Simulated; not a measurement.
# Rb2PtF6 (P-3m1): V_Rb, q = +1, part 2 of 2

Wanted: the geometry of V_Rb at charge +1 in Rb2PtF6 (P-3m1), and the states that it brings. We take a cell of 54 host atoms with 1 Rb taken out.

Plane-wave PAW DFT, PBEsol; relaxation and single points of a defect supercell at fixed charge in a uniform background.

So far: Starting point; Relaxing the atoms, PBEsol.

### 2. Relaxing the atoms, PBEsol (continued)

Level of this step: plane-wave PAW DFT, PBEsol; relaxation of all atoms of a defect supercell at fixed charge in a uniform background.

The steps of the relaxation:

```csv
step,energy less that of the first step (eV),largest force component (eV/Å)
1,0.0000,3.7673
2,-0.8732,0.3906
3,-0.9705,0.1590
4,-0.9796,0.0123
5,-0.9796,0.0124
```

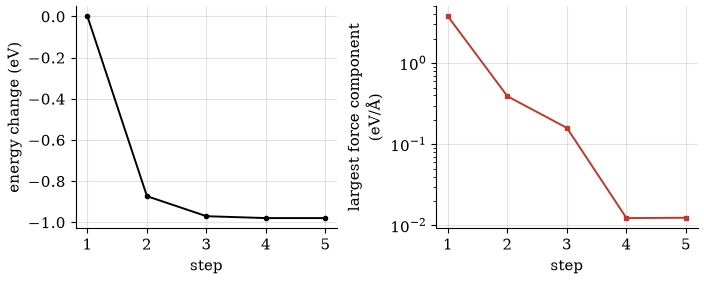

Energy and largest force along the relaxation.

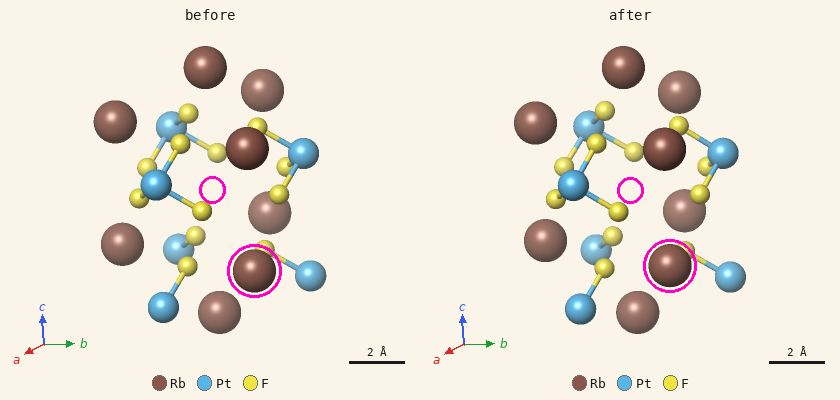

Before and after: the atoms that start within 5 Å of the centre. Rb5, which moves most, is ringed if it is among them. A ring with no atom in it marks the empty centre.

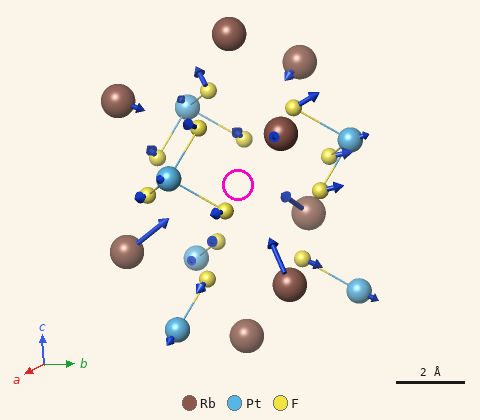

Displacements in the relaxation from the typed sites near the centre, exaggerated, the mean shift taken out; the longest in the cell stands for 0.25 Å. A ring marks the centre wherever it is empty.

The atoms that moved most (Å, from the sites as typed, ahead of the random displacement, the mean shift of all atoms taken out):

```csv
atom,dx,dy,dz,length
Rb5,-0.001,-0.196,0.157,0.251
Rb3,0.166,0.097,0.157,0.248
Rb4,-0.167,0.096,0.154,0.247
F48,0.001,-0.127,0.078,0.149
F46,-0.106,0.060,0.072,0.142
F52,0.102,0.063,0.069,0.138
F11,0.093,0.049,0.016,0.107
F12,-0.086,0.052,0.021,0.103
```

The largest force component ends at 0.0124 eV/Å, within the tolerance of 0.02 eV/Å. The energy fell by 0.98 eV, counted from the randomly displaced start.

The atoms nearest to the centre after the run:

```csv
atom,distance (Å)
F21,3.053
F25,3.057
F19,3.064
F13,3.076
F9,3.076
F15,3.078
F16,3.083
F11,3.085
F12,3.086
```

### 3. Single point

This run also reports how far each state near the gap is spread, and the spin density at the nuclei.

Input file qp1_M2.point/input.yaml:

```yaml
crystal:
  checkpoint: "../qp1_M2.relax_smeared.run"
  host: checkpoint
total_charge: 1
basis:
  ecutwfc: 420
  xc_grid: 2
hamiltonian:
  xc: pbesol
kpoints:
  mp_grid: { grid: [1, 1, 1], shift: [0.25, 0.25, 0.25] }
magnetization:
  spin_polarized: true
  initial_magnetization: 2
  spin_locking: { lock_magnetization: hard }
scf:
  occupations: { method: fermi_dirac, width: 0.01 }
  max_iter: 60
output:
  forces: true
  eigenvalues: true
  charged_corrections:
    epsilon: [2.49, 2.49, 2.36]
    static_epsilon: [6.36, 6.36, 7.24]
    defect_position: [0.333333, 0.333333, 0.355488]
  eigenstates: { localisation: true }
  populations: true
  efg: {}
checkpoint:
  read: "../qp1_M2.relax_smeared.run"
  write: "../qp1_M2.point.run"
  compress: false
  write_wavefunctions: false
  write_every: 100000
```

On the command line:

```
$ dft run input.yaml --threads 4 --pin off --max-ram 6594MiB --backend cpu --events-out ev --progress --plain --runs-dir out
```

Numbers of over 12 decimals in the logs are rounded to 6 here.

Log:

```text
[...]
crystal.checkpoint: the structure is that of <dir>, a `relax` run, at its step 5: its result, under pbesol at a charge of 1 e; 53 atoms read, 0 with a starting moment; crystal.structure_sha256 for this input is
Rb, Pt: output.efg is read without spin–orbit coupling, which moves field gradients at and beside such atoms by some per cent and up to a factor of two; PAW files take it under magnetization.noncollinear and magnetization.spin_orbit
[...]
Crystal: 53 atoms, lattice volume = 884.083 Å³
Basis set: ecut = 420 eV, 17277 PW (Γ), exchange–correlation on 144×144×144 points (8 copies of the dense FFT grid, shifted against one another)
Bands: 283, of which v1, the nominal top of the filled ones, is band 229 counted from 1 (228 counted from 0)
Symmetry: 1 space group operations
[...]
k-points: 1
[...]
Starting moments: Σ|m| = 2 μB on 53 of 53 sites; this step starts from the density that it was given
[...]
SCF iter   1: F=—  HF=-138520.575727 eV  |F-HF|=—  |Δ(HF+E_count)|=         —  Δρ=1.13e-6 (↑8.56e-8 ↓1.13e-6)  dr2=3.18e-8  dr2_m=2.62e-9  M=2.000 μB ∫|m|=2.057 μB  β_m=0.30  ethr=2.20e-11  ⟨swp⟩=3.0  Hψ=1418  notcnv=0
[...]
spin=Collinear: Kerker preconditioning applied to the charge; magnetization (m = ρ↑ − ρ↓) channel mixes plain (no charge-response kernel on spin).
SCF iter   2: F=—  HF=-138520.575727 eV  |F-HF|=—  |Δ(HF+E_count)|=   1.54e-9  Δρ=2.33e-6 (↑1.12e-7 ↓2.33e-6)  dr2=1.47e-7  dr2_m=1.07e-8  M=2.000 μB ∫|m|=2.057 μB  β_m=0.20  ethr=6.94e-12  ⟨swp⟩=2.0  Hψ=1030  notcnv=0  recentre
SCF iter   3: F=-138520.575727 eV  HF=-138520.575727 eV  |F-HF|=1.28e-9  |Δ(HF+E_count)|=   2.18e-9  Δρ=2.62e-7 (↑6.78e-8 ↓2.62e-7)  dr2=1.58e-9  dr2_m=1.44e-10  M=2.000 μB ∫|m|=2.057 μB  ethr=6.94e-12  ⟨swp⟩=1.0  Hψ=1070  notcnv=0
SCF 1 converged in 3 iterations: F = -138520.575727 eV  dr2 = 1.58e-9
[...]
SCF converged after 3 iterations
Magnetization: 2.0000 μB (230.0000 up, 228.0000 down)
Absolute magnetization: 2.0582 μB (∫|ρ↑−ρ↓|, with the PAW one-centre terms)
[...]
Per-site moments (μB) at R_I (Å): [(0.000138211, 1.202672), (0.000136089, 1.204699), (3.965133684863148e-5, 1.180409), [... 50 left out ...]
Free energy (F): -138520.575727 eV
[...]
Internal energy: -138520.548255 eV  (E = F + TS)
E sigma→0 (E₀):  -138520.561991 eV
Entropy (-TS):   -0.027473 eV (-0.518 meV/atom)
Fermi energy:    3.624115 (↑ 4.968115, ↓ 3.624114) eV
[...]
--- Forces (eV/Å), atoms counted from 1 ---
  atom   1  Rb    -0.00102607    -0.00059501     0.00651480
  atom   2  Rb     0.00102876    -0.00121466     0.00473346
  [... 6 atoms left out ...]
  atom   9  F      0.00084123     0.00100537     0.00621700
  [... 1 atom left out ...]
  atom  11  F     -0.00026747     0.00028880     0.00949934
  atom  12  F      0.00247301     0.00765060     0.00937917
  atom  13  F     -0.00089064     0.00466676     0.00800474
  [... 1 atom left out ...]
  atom  15  F     -0.00466953    -0.00156833     0.00777812
  atom  16  F      0.00058076     0.00302253     0.00669008
  [... 2 atoms left out ...]
  atom  19  F     -0.00259927     0.00372913    -0.00301231
  [... 1 atom left out ...]
  atom  21  F      0.00103648    -0.00168867    -0.00513738
  [... 3 atoms left out ...]
  atom  25  F      0.00368381     0.00160190    -0.00370076
  [... 26 atoms left out ...]
  atom  52  F      0.00263813     0.00189318    -0.00497173
  [... 1 atom left out ...]
  max |Σ_I F_I| component: 9.36e-6 eV/Å
--- PAW observables at the nuclei: V_zz in 10²¹ V/m², potentials from the cell's mean, atoms counted from 1 ---
  [... 16 lines on atoms farther from the defect left out ...]
  atom   9  F  V_zz =   +22.067776   η = 0.0363   by run symmetry: allowed
            electrostatic potential = -736.306044 V   contact ρ = 3110.784455 e/Å³   contact ρ_s (e/Å³): all electrons +0.011592, valence +0.061482
  [... 2 lines on atoms farther from the defect left out ...]
  atom  11  F  V_zz =   +22.083673   η = 0.0337   by run symmetry: allowed
[...]
atom  12  F  V_zz =   +21.997839   η = 0.0427   by run symmetry: allowed
[...]
atom  13  F  V_zz =   +21.979775   η = 0.0435   by run symmetry: allowed
[...]
atom  15  F  V_zz =   +22.069468   η = 0.0353   by run symmetry: allowed
[...]
atom  16  F  V_zz =   +22.082653   η = 0.0341   by run symmetry: allowed
[...]
atom  19  F  V_zz =   +21.653669   η = 0.0177   by run symmetry: allowed
[...]
atom  21  F  V_zz =   +21.569621   η = 0.0193   by run symmetry: allowed
[...]
atom  25  F  V_zz =   +21.643283   η = 0.0148   by run symmetry: allowed
[...]
atom  52  F  V_zz =   +22.203854   η = 0.0509   by run symmetry: allowed
[...]
F Makov-Payne    = n/a  (the rows are of the electrons' constant alone; dft place-levels tells what screens the charge)
[...]
--- Band table (eV) ---
[...]
--- Löwdin populations: 53 sites ---
  site symbol       q [e]    m [muB]
     0     Rb      8.1668    -0.0003
     1     Rb      8.1668    -0.0003
  [... 6 atoms left out ...]
     8      F      7.4851     0.0298
  [... 1 atom left out ...]
    10      F      7.4867     0.0288
    11      F      7.4843     0.0313
    12      F      7.4835     0.0322
  [... 1 atom left out ...]
    14      F      7.4856     0.0294
    15      F      7.4868     0.0287
  [... 2 atoms left out ...]
    18      F      7.4831     0.0240
  [... 1 atom left out ...]
    20      F      7.4806     0.0271
  [... 3 atoms left out ...]
    24      F      7.4824     0.0248
  [... 26 atoms left out ...]
    51      F      7.4815     0.0345
  [... 1 atom left out ...]
  spilling = 0.004222 (of n_electrons = 458.000000)
```

The job ended after 27 s (4 threads of Arm Neoverse V2, shared host; peak memory 2.5 GiB; 1.7 min of CPU time).

In the SCF lines HF is the Harris–Foulkes energy and dr2 the Hartree energy of the density residual, in eV; the loop may stop once dr2 is under the threshold and the program's other checks hold. Hψ counts applications of the Hamiltonian.

From eigenstates.tsv, first k-point; energies on the run's zero. The participation number counts the atoms that a state is spread over, of 53; bands count from 0.

```csv
spin,band,energy (eV),occupation,participation,largest share on,share
down,224,3.578,0.99,20.8,Pt33,0.09
down,225,3.580,0.99,19.1,Pt33,0.13
down,226,3.614,0.73,19.7,Pt35,0.10
down,227,3.624,0.50,20.9,Pt33,0.10
down,228,3.626,0.45,15.7,Pt34,0.12
down,229,3.630,0.35,16.3,Pt33,0.16
down,230,6.466,0.00,8.8,Pt6,0.25
down,231,6.493,0.00,9.8,Pt33,0.20
down,232,6.496,0.00,9.0,Pt7,0.22
down,233,6.509,0.00,10.1,Pt34,0.20
down,234,6.573,0.00,16.7,Pt33,0.14
up,224,3.455,1.00,19.7,Pt33,0.10
up,225,3.488,1.00,19.0,Pt6,0.13
up,226,3.488,1.00,20.3,Pt6,0.10
up,227,3.491,1.00,18.8,Pt7,0.11
up,228,3.522,1.00,20.8,Pt7,0.10
up,229,3.524,1.00,21.1,Pt6,0.10
up,230,6.408,0.00,9.1,Pt6,0.25
up,231,6.426,0.00,10.1,Pt33,0.20
up,232,6.437,0.00,14.8,Pt7,0.15
up,233,6.443,0.00,15.8,Pt34,0.14
up,234,6.507,0.00,12.6,Pt33,0.18
```

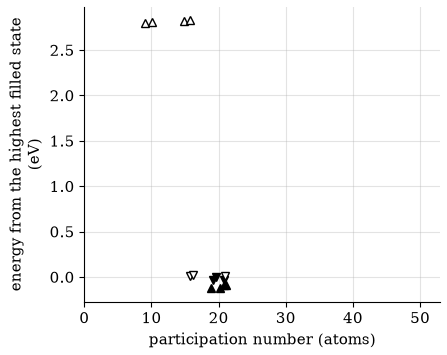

States next to the filling edge at the first k-point: energy against spread. Filled marks are occupied, open marks empty; triangles up and down are the spins.

Löwdin populations of the atoms near the centre, and their excess over far atoms of the same element, which can also hold differences between inequivalent host sites (the log counts sites from 0):

```csv
atom,distance from the centre (Å),electrons,excess
F21,3.05,7.481,-0.014
F25,3.06,7.482,-0.012
F19,3.06,7.483,-0.011
F13,3.08,7.483,-0.011
F9,3.08,7.485,-0.009
F15,3.08,7.486,-0.009
F16,3.08,7.487,-0.008
F11,3.09,7.487,-0.008
```

The largest moments in the atoms' spheres: Pt34 0.14, Pt35 0.14, Pt33 0.14, Pt6 0.12, Pt7 0.12, Pt8 0.12 μB.

Contact couplings A = (2/3) μ0 ge μB gN μN ρs / (2S h), for each element's most abundant magnetic isotope:

```csv
atom,isotope,distance from the centre (Å),contact spin density (e/Å³),A (MHz)
Pt34,195Pt,3.76,-1.28,-92.8
Pt35,195Pt,3.76,-1.28,-92.7
Pt33,195Pt,3.76,-1.26,-90.9
Pt7,195Pt,4.92,-1.06,-76.9
Pt8,195Pt,4.92,-1.06,-76.8
Pt6,195Pt,4.92,-1.06,-76.7
F46,19F,3.16,0.0132,4.1
F52,19F,3.15,0.0128,4.0
F48,19F,3.16,0.0128,4.0
F9,19F,3.08,0.0116,3.6
```

From the caveats of place-levels on the PBEsol run of this state at one point at (¼, ¼, ¼), each cut to its opening words:

- charge +1 (2 μB): how wide its charge is, is not read beside other atoms or cores, and a band state would take no correction
- charge +1 (2 μB): a band-filling correction moves a carrier to the host's band edge, which changes its energy by -0.168 eV
- charge +1 (2 μB): its displacements don't fall off away from the defect: farther atoms stand 0.053 Å off the host's places
- charge +1 (2 μB): flagged: stability check not made

### 4. What came out

```yaml
charge: +1
total_moment: 2.00 μB, locked in the input
energy_gained_in_the_first_finished_relaxation_of_this_state_as_set_up: 0.98 eV, from the randomly displaced start
largest_displacement_from_the_ideal_sites: 0.25 Å
atoms_nearest_to_the_centre: F 3.05, F 3.06, F 3.06, F 3.08, F 3.08, F 3.08, F 3.08, F 3.09, F 3.09 Å
states_at_the_filling_edge: filled in part
largest_moment_in_an_atom_s_sphere: 0.14 μB on Pt34; 2 others come within a tenth of that
```

At charge +1 the cell relaxes by 0.98 eV from its start (a figure that depends in part on that start) in its first finished relaxation; after the last one (PBEsol) atoms stand up to 0.25 Å from the ideal sites. place-levels (PBEsol) holds charge +1 at 2 μB (lowest) and 0 μB (0.04 eV over the lowest), and puts (+1/0) at 0.00 eV (with band filling) above the valence top, with a gap of 2.67 eV. The energy fell by 0.980 eV from the randomly displaced start; against the sites as typed, Rb5 ends farthest off, by 0.25 Å, once the mean shift is taken out. Under PBEsol at one point at (¼, ¼, ¼), some levels at the filling edge are filled in part, under a smearing of 0.01 eV. Under PBEsol at one point at (¼, ¼, ¼), the place-levels run that reads this state adds a band-filling term of -0.17 eV, which it does where it finds carriers beyond a band edge of the host. Under PBEsol the spin or a carrier reads as spread out; as far as it is, those hyperfine couplings shrink as the cell grows and aren't those of a centre alone. Fixed occupations did not converge here, and a width of 0.01 eV did. What this leaves open: one k-point off the zone centre stands for the whole zone; PBEsol makes the gap too small and tends to spread out bound carriers; spin–orbit coupling, which can matter with heavy atoms, is left out.

[Logs are printed without paths, hosts, clocks, repeated set-up lines and the standing remarks that a program may print on its own settings, such as how far it seeks lower states.]

[Hosts, paths, dates, database ids (printed as entryN), source tags and the programs' standing remarks are cut or masked in the printed files.]

[A defect's name tells the site on which it was built; relaxed atoms can leave that site.]

[For some hosts the program warned that the k-mesh of the response run may be too coarse for force constants and the static dielectric constant; such warnings are not shown here.]
